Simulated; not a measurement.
# Charge states of Al_H in AlH₃

Al on an H site (Al_H) in AlH₃ (Fd3̄m), in a supercell of 128 atoms. The energies are LDA results of an electronic-structure code. Formation energies are given under H-rich conditions. The solid line is the lowest formation energy, dotted lines continue each charge state, and the slope is the charge.

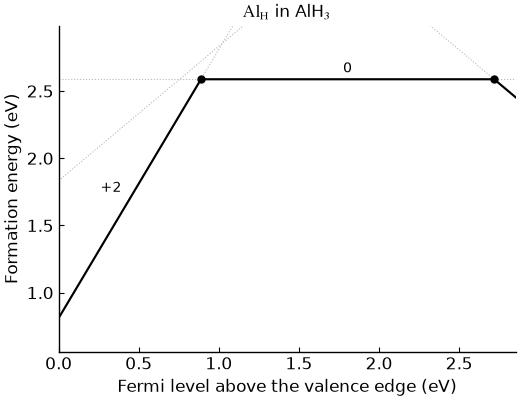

From the valence edge to the conduction edge the lowest charge state goes +2 → 0 → −1. The transition levels are ε(+2/0) = 0.89 eV and ε(0/−1) = 2.72 eV, counted from the valence edge. +1 is never the lowest state: the defect goes from +2 straight to 0, which is called negative-U behaviour. ε(0/−1) lies so close to a band edge that a cell of 128 atoms can't tell it from a shallow level.

| charge state | formation energy at the valence edge (eV) | at the conduction edge (eV) |
| --- | --- | --- |
| +2 | 0.81 | 6.52 |
| +1 | 1.83 | 4.69 |
| 0 | 2.59 | 2.59 |
| −1 | 5.31 | 2.45 |

Charge states from +2 to −2 were run. In charge state −2 carriers would sit in a band of the host, so it is left out. Charged states carry corrections for the periodic images and the potential's zero, of up to 1.10 eV. The gap of 2.85 eV is that of LDA, which is as a rule too small; with a hybrid functional levels can move by several tenths of an eV too. Whether AlH₃ takes this structure at room conditions isn't tested here. Each limit is set by that element alone; where another compound of these elements is stable, the true range is narrower.

Values given without a source come from calculations.

Wall times in the study that this comes from, which may hold more runs than are used here, all on 4 threads of Arm Neoverse V2, shared host:

| run | level | formula | atoms | charge | k-mesh | cutoff | runs | wall time |
| --- | --- | --- | --- | --- | --- | --- | --- | --- |
| cell relaxation | LDA | AlH3 | 16 | 0 | 6×6×6 | 420 eV | 1 | 2.4 s |
| DFPT phonons | LDA | AlH3 | 16 | 0 | 5×5×5 | 420 eV | 1 | 39 s |
| relaxation of atoms | LDA | Al33H95 | 128 | -2 to +2 | 1×1×1 | 420 eV | 3 | 61 s to 2.1 min each |
| relaxation of atoms | LDA, spin-polarised | Al33H95 | 128 | -1 to +1 | 1×1×1 | 420 eV | 2 | 2.6 to 2.7 min each |
| relaxation of atoms | LDA | AlH3 | 16 | 0 | 2×2×2 | 420 eV | 1 | 0.56 s |
| SCF | LDA | Al33H95 | 128 | -2 to +2 | 1×1×1 | 420 eV | 3 | 11 to 14 s each |
| SCF and fields at the nuclei | LDA, spin-polarised | Al33H95 | 128 | -1 to +1 | 1×1×1 | 420 eV | 2 | 33 to 34 s each |
| SCF and bands | LDA | AlH3 | 16 | 0 | 2×2×2 | 420 eV | 1 | 3 s |
| place-levels (post-processing) | LDA | Al33H95 | 128 | 0 | – | – | 1 | 0.4 s |

Each time is that of one step. Some steps read the files of earlier runs, which need not all be listed here.
